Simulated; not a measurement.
# V_Ga in GaN (P6_3mc), charge 0, part 2 of 2

Wanted: the geometry of V_Ga at charge 0 in GaN (P6_3mc), and the states that it brings. We take a cell of 72 host atoms with 1 Ga taken out.

Plane-wave PAW DFT, r2SCAN; relaxation and single points of a defect supercell.

So far: Set-up; Relaxing the atoms, r2SCAN.

## (2) Relaxing the atoms, r2SCAN (continued)

Level of this step: plane-wave PAW DFT, r2SCAN; relaxation of all atoms of a defect supercell; PAW set soft_1.

Relaxation path:

| step | energy less that of the first step (eV) | largest force component (eV/Å) |
| --- | --- | --- |
| 1 | 0.0000 | 1.8139 |
| 2 | -1.7777 | 1.1681 |
| 3 | -2.3303 | 0.2055 |
| 4 | -2.2916 | 0.3529 |
| 5 | -2.3491 | 0.0703 |
| 6 | -2.3523 | 0.1001 |
| 7 | -2.3580 | 0.1349 |
| 8 | -2.3753 | 0.1356 |
| 9 | -2.3606 | 0.2751 |
| 10 | -2.3815 | 0.0364 |
| 11 | -2.3821 | 0.0065 |

Relaxation steps 4, 9 were tried and not accepted.

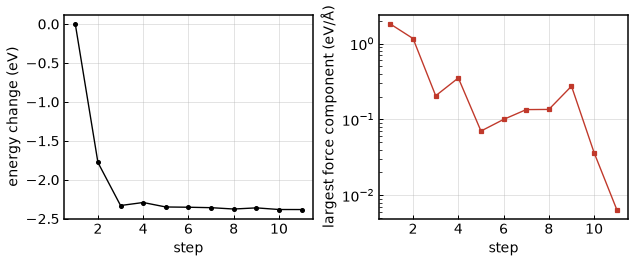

Energy and largest force along the relaxation.

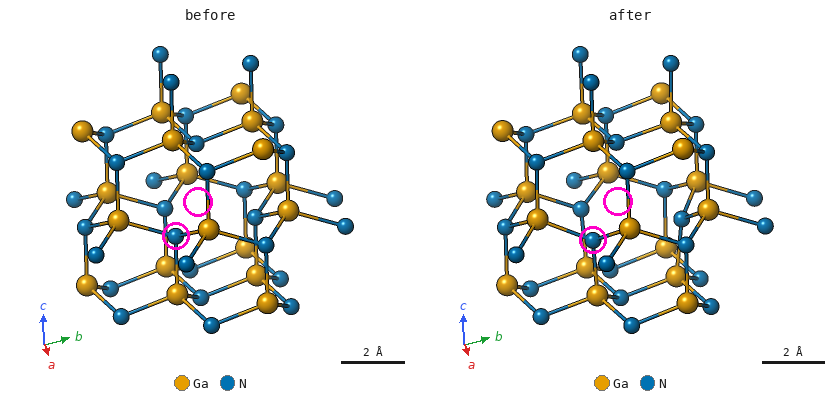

Before and after: the atoms that start within 5 Å of the centre. N34, which moves most, is ringed if it is among them. A ring with no atom in it marks the empty centre.

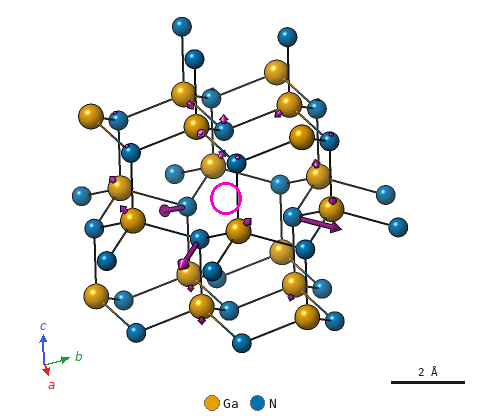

Displacements in the relaxation from the typed sites near the centre, exaggerated, the mean shift taken out; the longest in the cell stands for 0.24 Å. A ring marks the centre wherever it is empty.

The atoms that moved most (Å, from the sites as typed, ahead of the random displacement, the mean shift of all atoms taken out):

```
atom      dx      dy      dz  length
 N34   0.196  -0.113  -0.076   0.239
 N11  -0.193  -0.104  -0.074   0.231
 N42  -0.006   0.214  -0.072   0.226
Ga10  -0.015   0.033   0.037   0.052
Ga57   0.014   0.031   0.036   0.049
Ga41  -0.033  -0.005   0.036   0.049
Ga13   0.034   0.019  -0.030   0.049
Ga26  -0.018  -0.028   0.036   0.049
```

The largest force component ends at 0.0065 eV/Å, within the tolerance of 0.02 eV/Å. The energy fell by 2.38 eV, counted from the randomly displaced start.

Neighbours of the ideal centre at the end:

| atom | distance (Å) |
| --- | --- |
| N39 | 1.999 |
| N42 | 2.173 |
| N11 | 2.181 |
| N34 | 2.182 |
| Ga36 | 3.125 |
| Ga13 | 3.130 |
| Ga44 | 3.130 |
| Ga57 | 3.193 |
| Ga26 | 3.196 |
| Ga65 | 3.196 |
| Ga41 | 3.199 |
| Ga2 | 3.201 |
| Ga40 | 3.202 |
| Ga10 | 3.203 |
| Ga9 | 3.207 |
| Ga33 | 3.213 |

## (3) Single point

The relaxed structure is kept and the sampling changed to a 2×2×2 shifted mesh. This run also reports how far each state near the gap is spread, and the spin density at the nuclei.

The sampling is now a 2×2×2 shifted mesh.

The input, q0_M1.point/input.yaml:

```yaml
crystal:
  checkpoint: "../q0_M1.relax.run"
  host: checkpoint
basis:
  ecutwfc: 500
  xc_grid: 2
hamiltonian:
  xc: r2scan
  pseudopotentials: { kind: paw, paw: { folder: soft_1 } }
kpoints:
  mp_grid: { grid: [2, 2, 2], shift: [0.5, 0.5, 0.5] }
magnetization:
  spin_polarized: true
  initial_magnetization: 1
  spin_locking: { lock_magnetization: hard }
scf:
  occupations: { method: fermi_dirac, width: 0.01 }
  max_iter: 100
output:
  forces: true
  eigenvalues: true
  charged_corrections:
    epsilon: [5.83, 5.83, 6.02]
    static_epsilon: [10.1, 10.1, 11.19]
    defect_position: [0.444444, 0.555556, 0.499553]
  eigenstates: { localisation: true }
  populations: true
  efg: {}
checkpoint:
  read: "../q0_M1.relax.run"
  write: "../q0_M1.point.run"
  compress: false
  write_wavefunctions: false
  write_every: 100000
```

The run is started by

```
> dft run input.yaml --threads 8 --pin off --max-ram 15073MiB --backend cpu --events-out ev --progress --plain --runs-dir out
```

Numbers of over 12 decimals in the logs are rounded to 6 here.

Log:

```text
[...]
crystal.checkpoint: the structure is that of <dir>, a `relax` run, at its step 11: its result, under r2scan at a charge of 0 e; 71 atoms read, 0 with a starting moment; crystal.structure_sha256 for this input is
[...]
Crystal: 71 atoms, lattice volume = 818.845 Å³
Basis set: ecut = 500 eV, 20899 PW (Γ), exchange–correlation on 144×144×160 points (8 copies of the dense FFT grid, shifted against one another)
Bands: 389, of which v1, the nominal top of the filled ones, is band 318 counted from 1 (317 counted from 0)
Symmetry: 1 space group operations
[...]
k-points: 4 of 8 (time reversal used)
[...]
Stability of the state it starts from, as read at its close in the collinear treatment: not read, because the mixer in use, unlike msr1, does not test its closes by its own steps (another_mixer); its run was given moments
Starting moments: Σ|m| = 1 μB on 71 of 71 sites; this step starts from the density that it was given
[...]
SCF iter  12: F=-146552.215070 eV  HF=-146552.215070 eV  |F-HF|=2.59e-9  |Δ(HF+E_count)|=   2.56e-8  Δρ=1.25e-6 (↑9.82e-7 ↓1.25e-6)  dr2=2.24e-8  dr2_τ=3.04e-10  dr2_m=1.21e-9  M=1.000 μB ∫|m|=3.154 μB  ethr=1.57e-11  ⟨swp⟩=3.0  Hψ=8084  notcnv=0
SCF 1 converged in 12 iterations: F = -146552.215070 eV  dr2 = 2.24e-8
[...]
this state was not tested for a lower state beside it, because the mixer in use, unlike msr1, does not test its closes by its own steps (another_mixer; see scf.mixing.algorithm and scf.lower_state_search)
SCF converged after 12 iterations
Magnetization: 1.0000 μB (318.0000 up, 317.0000 down)
Absolute magnetization: 3.1615 μB (∫|ρ↑−ρ↓|, with the PAW one-centre terms)
[...]
Per-site moments (μB) at R_I (Å): [(2.042265698267485e-5, 0.801110), (0.00132767, 0.792537), (0.000284011, 0.797147), [... 68 left out ...]
Free energy (F): -146552.215070 eV
[...]
Internal energy: -146552.215070 eV  (E = F + TS)
E sigma→0 (E₀):  -146552.215070 eV
Fermi energy:    9.578446 (↑ 9.560277, ↓ 9.578446) eV
[...]
--- Forces (eV/Å), atoms counted from 1 ---
  atom   1  Ga    -0.01411402     0.00008646     0.00763459
  atom   2  Ga     0.03273592     0.10912378    -0.03951144
  [... 8 atoms left out ...]
  atom  11  N      0.02680629    -0.01815652     0.04048485
  [... 1 atom left out ...]
  atom  13  Ga    -0.10465301    -0.05407621    -0.00585305
  [... 12 atoms left out ...]
  atom  26  Ga     0.00485606    -0.03757892    -0.01653849
  [... 7 atoms left out ...]
  atom  34  N      0.05425152    -0.03123186    -0.02282494
  [... 1 atom left out ...]
  atom  36  Ga     0.09817201    -0.05824384     0.01591724
  [... 2 atoms left out ...]
  atom  39  N     -0.02933912     0.01062958     0.09600947
  [... 2 atoms left out ...]
  atom  42  N      0.03397139    -0.00810100     0.03101571
  [... 1 atom left out ...]
  atom  44  Ga    -0.01327589     0.11925663    -0.00281980
  [... 12 atoms left out ...]
  atom  57  Ga     0.05061875    -0.00130671    -0.02134438
  [... 7 atoms left out ...]
  atom  65  Ga    -0.04557689    -0.07476846    -0.02522774
  [... 6 atoms left out ...]
  max |Σ_I F_I| component: 9.01e-3 eV/Å
--- PAW observables at the nuclei: V_zz in 10²¹ V/m², potentials from the cell's mean, atoms counted from 1 ---
  [... 20 lines on atoms farther from the defect left out ...]
  atom  11  N  V_zz =    +6.795608   η = 0.0371   by run symmetry: allowed
            electrostatic potential = -517.064306 V   contact ρ = 1414.641890 e/Å³   contact ρ_s (e/Å³): all electrons +0.995590, valence +1.816559
  [... 2 lines on atoms farther from the defect left out ...]
  atom  13  Ga V_zz =    -5.078513   η = 0.3304   by run symmetry: allowed
[...]
atom  26  Ga V_zz =    +2.948215   η = 0.2314   by run symmetry: allowed
[...]
atom  34  N  V_zz =    +7.768044   η = 0.0383   by run symmetry: allowed
[...]
atom  36  Ga V_zz =    -4.907282   η = 0.3706   by run symmetry: allowed
[...]
atom  39  N  V_zz =    -0.650439   η = 0.2742   by run symmetry: allowed
[...]
atom  42  N  V_zz =    +6.725036   η = 0.0378   by run symmetry: allowed
[...]
atom  44  Ga V_zz =    -5.082142   η = 0.3288   by run symmetry: allowed
[...]
atom  57  Ga V_zz =    +3.028307   η = 0.2086   by run symmetry: allowed
[...]
atom  65  Ga V_zz =    +2.454256   η = 0.5000   by run symmetry: allowed
[...]
--- Band table (eV; the first three rows and the last of 8) ---
[...]
[... further k-points left out ...]
--- Löwdin populations: 71 sites ---
  site symbol       q [e]    m [muB]
     0     Ga     12.1470    -0.0003
     1     Ga     12.1449    -0.0235
  [... 8 atoms left out ...]
    10      N      5.5831     0.8098
  [... 1 atom left out ...]
    12     Ga     12.1542    -0.0091
  [... 12 atoms left out ...]
    25     Ga     12.1439     0.0266
  [... 7 atoms left out ...]
    33      N      5.5560    -0.8616
  [... 1 atom left out ...]
    35     Ga     12.1548    -0.0034
  [... 2 atoms left out ...]
    38      N      5.7833     0.1992
  [... 2 atoms left out ...]
    41      N      5.5852     0.8035
  [... 1 atom left out ...]
    43     Ga     12.1543    -0.0092
  [... 12 atoms left out ...]
    56     Ga     12.1441     0.0268
  [... 7 atoms left out ...]
    64     Ga     12.1450    -0.0234
  [... 6 atoms left out ...]
  spilling = 0.001797 (of n_electrons = 635.000000)
```

Elapsed: 5.2 min, on 8 threads of Arm Neoverse V2, shared host; peak memory 13 GiB; 40 min of CPU time.

Under r2SCAN at a 2×2×2 shifted mesh the largest force component on this structure is 0.12 eV/Å, so it isn't at rest in these settings.

From eigenstates.tsv, first k-point; energies on the run's zero. The participation number counts the atoms that a state is spread over, of 71; bands count from 0.

```
spin  band  energy (eV)  occupation  participation  largest share on  share
down   311        8.491        1.00           42.4               N43   0.05
down   312        8.530        1.00           38.7               N39   0.06
down   313        8.552        1.00           42.9               N16   0.05
down   314        8.727        1.00           44.0               N50   0.04
down   315        8.823        1.00           43.8               N39   0.04
down   316        9.270        1.00            4.0               N39   0.48
down   317       10.052        0.00            4.0               N42   0.37
down   318       10.152        0.00            5.2               N11   0.32
down   319       13.088        0.00           67.9               N24   0.02
down   320       13.818        0.00           59.8               N32   0.03
down   321       13.926        0.00           58.4               N35   0.04
  up   312        8.492        1.00           40.6               N16   0.05
  up   313        8.515        1.00           43.4               N39   0.05
  up   314        8.538        1.00           42.7               N16   0.04
  up   315        8.695        1.00           39.2               N39   0.07
  up   316        8.790        1.00           41.6               N39   0.04
  up   317        8.998        1.00            5.2               N39   0.42
  up   318       10.150        0.00            2.2               N34   0.66
  up   319       13.050        0.00           68.0               N24   0.02
  up   320       13.818        0.00           60.1               N32   0.02
  up   321       13.886        0.00           58.7               N35   0.04
  up   322       14.139        0.00           63.1              Ga49   0.03
```

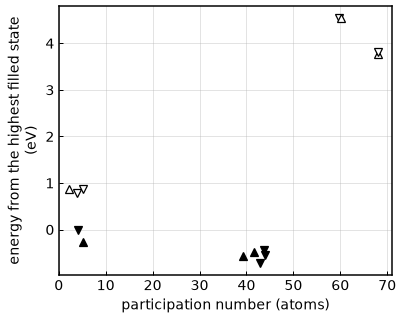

States next to the filling edge at the first k-point: energy against spread. Filled marks are occupied, open marks empty; triangles up and down are the spins.

Under r2SCAN at the first k-point of a 2×2×2 shifted mesh, the highest filled state is spin down, spread over 4 of 71 atoms, and the lowest empty one, 0.78 eV above it, is spin down, spread over 4 of 71 atoms.

Löwdin populations of the atoms near the centre, and their excess over far atoms of the same element, which can also hold differences between inequivalent host sites (the log counts sites from 0):

| atom | distance from the centre (Å) | electrons | excess |
| --- | --- | --- | --- |
| N39 | 2.00 | 5.783 | -0.034 |
| N42 | 2.17 | 5.585 | -0.233 |
| N11 | 2.18 | 5.583 | -0.235 |
| N34 | 2.18 | 5.556 | -0.262 |
| Ga36 | 3.12 | 12.155 | 0.007 |
| Ga13 | 3.13 | 12.154 | 0.006 |
| Ga44 | 3.13 | 12.154 | 0.007 |
| Ga57 | 3.19 | 12.144 | -0.004 |

The largest moments in the atoms' spheres: N34 -0.60, N11 0.56, N42 0.56, N39 0.14, N50 0.07, N38 0.01 μB.

From the caveats of place-levels on the r2SCAN run of this state at a 2×2×2 shifted mesh, each cut to its opening words:

- charge 0 (1 μB): flagged: stability check not made

## (4) Summary of results

- charge: 0
- total moment: 1.00 μB, locked in the input
- energy over the lowest state of this charge, uncorrected: 0.14 eV
- energy gained in the first finished relaxation of this state as set up: 2.38 eV, from the randomly displaced start
- largest displacement from the ideal sites: 0.24 Å
- atoms nearest to the centre: N 2.00, N 2.17, N 2.18, N 2.18, Ga 3.12, Ga 3.13, Ga 3.13 Å
- highest filled state at the first k-point: spin down, spread over 4 of 71 atoms
- lowest empty state at the first k-point: 0.78 eV above it, spin down, spread over 4 of 71 atoms
- largest moment in an atom's sphere: -0.60 μB on N34; 2 others come within a tenth of that

In words: With three holes on this vacancy, spin 3/2 (3 μB) is the likely ground state, so this state at a lower moment may be an excited one. place-levels (r2SCAN) holds charge 0 at 3 μB (lowest) and 1 μB (0.14 eV over the lowest), and puts (+1/0) at 0.00 eV and (0/−1) at 0.88 eV above the valence top, with a gap of 2.35 eV. At charge 0 the cell relaxes by 2.38 eV from its start (a figure that depends in part on that start) in its first finished relaxation; after the last one (r2SCAN) atoms stand up to 0.24 Å from the ideal sites; at the first k-point the highest filled state is spread over 4 of 71 atoms and the lowest empty one lies 0.78 eV above it. Another run of this charge, with another spin or start, lies 0.14 eV lower under r2SCAN at a 2×2×2 shifted mesh, a margin that sampling or further relaxation can turn. The energy fell by 2.382 eV from the randomly displaced start; against the sites as typed, N34 ends farthest off, by 0.24 Å, once the mean shift is taken out. Keep in mind: r2SCAN makes the gap too small and tends to spread out bound carriers; force components of up to 0.12 eV/Å remain in a run at the final settings.

[Logs are printed without paths, hosts, clocks, repeated set-up lines and the standing remarks that a program may print on its own settings, such as how far it seeks lower states.]

[Hosts, paths, dates, database ids (printed as entryN), source tags and the programs' standing remarks are cut or masked in the printed files.]

[A defect's name tells the site on which it was built; relaxed atoms can leave that site.]

[For some hosts the program warned that the k-mesh of the response run may be too coarse for force constants and the static dielectric constant; such warnings are not shown here.]
